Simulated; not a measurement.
In doubt: masses and optical values from hybrid runs of this build are listed as unsure (in some of the runs), which bears on the screening that GW takes from such a start; one-shot GW on d or f shells is unsure (in some of the runs), so the values of those runs are not to be relied on.

System: Cs2CoAgF6 (Fm-3m).

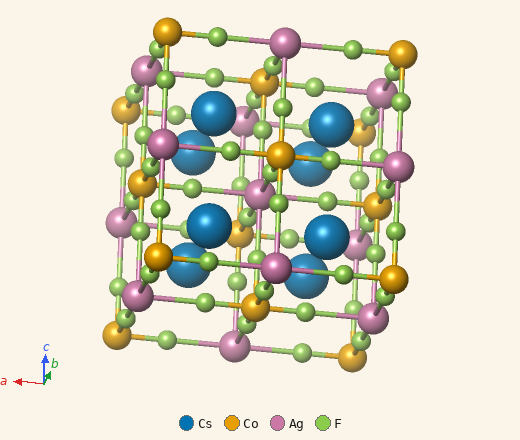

The structure (caesium blue, cobalt orange, silver pink, fluorine green). Some periodic images of atoms are drawn too.

```yaml
crystal:
  lattice:
    - [0.00000, 4.47297, 4.47297]
    - [4.47297, 0.00000, 4.47297]
    - [4.47297, 4.47297, 0.00000]
  atoms:
    - { symbol: Cs, position: [0.25000, 0.25000, 0.25000] }
    - { symbol: Cs, position: [0.75000, 0.75000, 0.75000] }
    - { symbol: Co, position: [0.00000, 0.00000, 0.00000] }
    - { symbol: Ag, position: [0.50000, 0.50000, 0.50000] }
    - { symbol: F, position: [0.21275, 0.21275, 0.78725] }
    - { symbol: F, position: [0.21275, 0.78725, 0.78725] }
    - { symbol: F, position: [0.78725, 0.78725, 0.21275] }
    - { symbol: F, position: [0.21275, 0.78725, 0.21275] }
    - { symbol: F, position: [0.78725, 0.21275, 0.78725] }
    - { symbol: F, position: [0.78725, 0.21275, 0.21275] }
```

The cell is the Materials Project's (PBE, PBE+U or r2SCAN) relaxed one; the ions were relaxed with PBE or PBE+U in the database cell. Spin-orbit coupling is left out unless a run names it.

Gaps computed with an electronic-structure code without a self-energy: HSE06 4.37 eV, r2SCAN 1.89 eV and PBE0 5.14 eV.

Q: Estimate the G0W0@HSE06 gap with 4×4×4 mesh, 981 empty bands, screening to 180 eV, PAW set soft_1 files.

About 5.65 eV: on its mesh the run moves the gap from 4.37 eV by +1.28 eV. A band edge moves to another state on the way. Among the scalar-relativistic levels given, PBE0 is nearest (−0.51 eV). Bands and cutoff are finite, so the gap is not at the basis limit. The miss can reach some tenths of an eV and take either sign; the mesh is an error of its own. The runs have no spin polarisation. For a closed low-spin shell that is the natural state; where a d or f shell is open it is a constraint, and the gap is then not the crystal's own. A d shell, filled or nearly so, lies near the gap. One-shot GW converges very slowly in bands there, not always from below, and on a semilocal start the gap tends to come out low; starts rich in exact exchange can overshoot instead. With d states at the gap, one-shot GW leans hard on its start. The many-body steps are scalar-relativistic: spin-orbit coupling is not in them.

Wall times in the study that this comes from, which may hold more runs than are used here (Cs2CoAgF6, 10 atoms, k-mesh 4×4×4), all on 1 × NVIDIA H100 80GB HBM3 (shared by up to 6 runs) with 2 threads of AMD EPYC 7R13 (Zen 3), shared host:

| run | level | cutoff | empty bands | screening cutoff | frequencies | wall time |
| --- | --- | --- | --- | --- | --- | --- |
| SCF and bands | HSE06 | 420 eV | – | – | – | 44 s |
| SCF and bands | r2SCAN | 500 eV | – | – | – | 7.6 s |
| G0W0 | HSE06 | 420 eV | 981 | 180 eV | contour deformation | 3.6 min |
| SCF and bands | PBE0 | 420 eV | – | – | – | 52 s |

[Paths, hosts, dates, memory and timing lines, banners, echoed tables and standing remarks are left out of the program output.]

[Logs are printed without paths, hosts, clocks, repeated set-up lines and the standing remarks that a program may print on its own settings, such as how far it seeks lower states.]

[Runs of the session that timed out or met a known fault of the program may be left out.]

[Cells called generated may have been cut or substituted from an entry of the Crystallography Open Database or the Materials Project.]

[Hosts, paths, dates, database ids (printed as entryN), source tags and the programs' standing remarks are cut or masked in the printed files.]
